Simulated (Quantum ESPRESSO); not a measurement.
Two runs for the O K edge of atom 2 in LiLuO2 (R-3m). Run A: Quantum ESPRESSO XSpectra, LDA, full core hole (charged cell), 16-atom cell with 6.3 Å between holes, 4×4×4 k points, dipole transitions, Lorentzian half width 0.4 eV, without spin-orbit coupling. Run B differs in one choice.

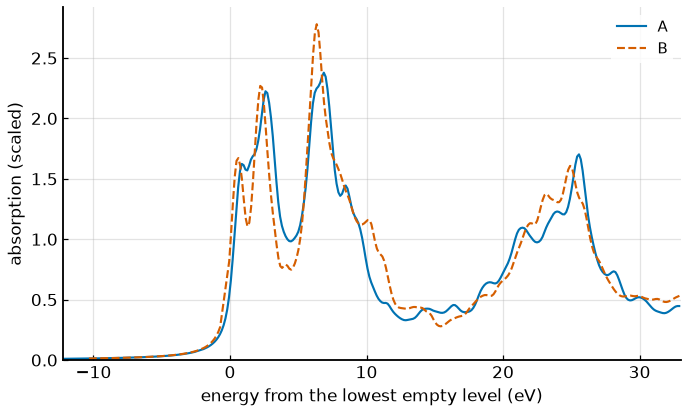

Energy from the lowest empty level; intensity scaled to a mean of 1 over the first 20 eV.

What was changed?
a) the volume of the cell
b) the plane-wave cutoff
c) the size of the supercell
d) the broadening

(c): run B changes the supercell atoms from 16 to 8, and the k mesh follows the cell. The scaled spectrum changes by 20 % r.m.s. The highest intensity below 16 eV goes from 6.9 eV (2.38) to 6.4 eV (2.78). Other settings could leave a like mark; this is the one that was changed.

Wall times in the study that this comes from, which may hold more runs than are used here (LDA, LiLuO2, cutoff 50 Ry), all on 4 MPI ranks of AMD EPYC 9R45 (Zen 5), shared host:

| program | run | atoms | k-mesh | core hole | wall time |
| --- | --- | --- | --- | --- | --- |
| Quantum ESPRESSO's pw.x | SCF | 4 | 10×10×10 | – | 51 s |
| Quantum ESPRESSO's pw.x | SCF | 16 | 4×4×4 | FCH | 89 s |
| Quantum ESPRESSO's xspectra.x | absorption spectrum | 16 | 4×4×4 | FCH | 71 s |
| Quantum ESPRESSO's pw.x | SCF (altered settings) | 8 | 6×6×6 | FCH | 38 s |
| Quantum ESPRESSO's xspectra.x | absorption spectrum (altered settings) | 8 | 8×8×8 | FCH | 2 min |

Each time is that of one step. Some steps read the files of earlier runs, which need not all be listed here.

[Hosts, paths, dates, database ids (printed as entryN), source tags and the programs' standing remarks are cut or masked in the printed files.]

[Lists of maxima count a maximum above −3 eV only where it reaches 4 % of the highest in the window and stands out from its surroundings by 2 % of it (1.5 % where it reaches 55 %); shoulders and weaker maxima are passed over, and of the rest the first, up to two pre-edge ones and the few strongest are named.]

[This study's Quantum ESPRESSO runs used version 7.5.]
